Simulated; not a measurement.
# Density of states of Al₂Pt by PBEsol, LDA and RPBE

Al₂Pt (space group Fm3̄m, No. 225); a = 5.910 Å. The same cell was run with PBEsol, LDA and RPBE. Each set counts from its own Fermi level. Curves are smoothed (Gaussian, σ = 0.1 eV).

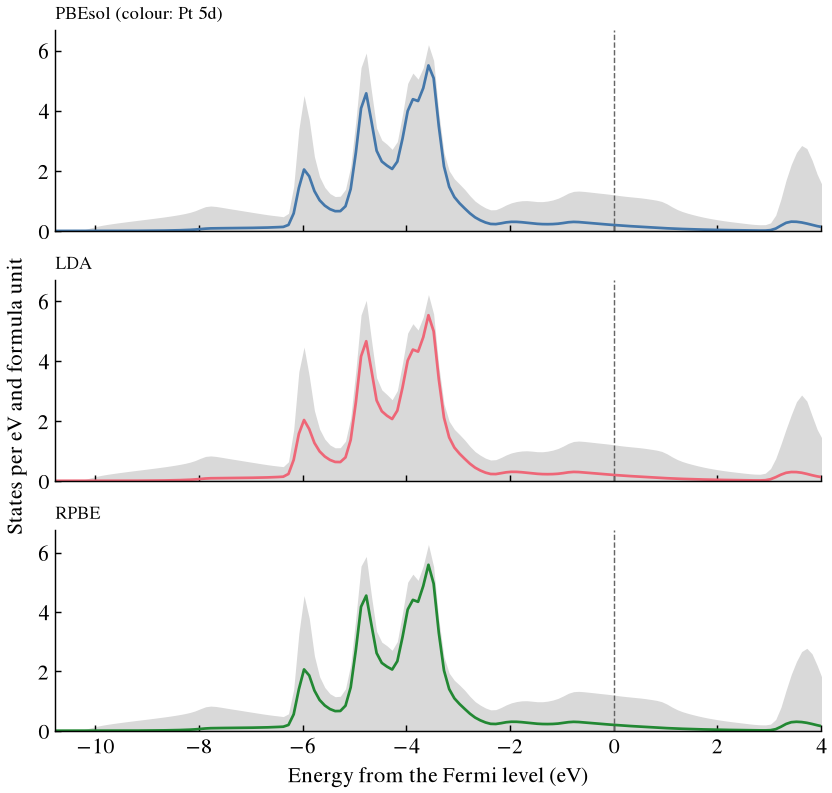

Means are taken over the group of filled bands that holds most of a shell.

```
 level  states at the Fermi level (per eV and formula unit)  mean energy of filled Pt 5d (eV)
PBEsol                                                  1.2                             −4.12
   LDA                                                  1.2                             −4.12
  RPBE                                                  1.2                             −4.12
```

The mean energies in the table differ by less than 0.1 eV.

Spin–orbit coupling is left out; with Pt it would split and shift some states.

Values given without a source come from calculations.

Run times and hardware (SCF, bands and DOS, Al2Pt, 3 atoms, k-mesh 12×12×12, cutoff 420 eV, dense mesh 18×18×18), all on 2 threads of AMD EPYC 7R43 (Zen 3), shared host:

| level | wall time |
| --- | --- |
| PBEsol | 11 s |
| LDA | 12 s |
| RPBE | 15 s |
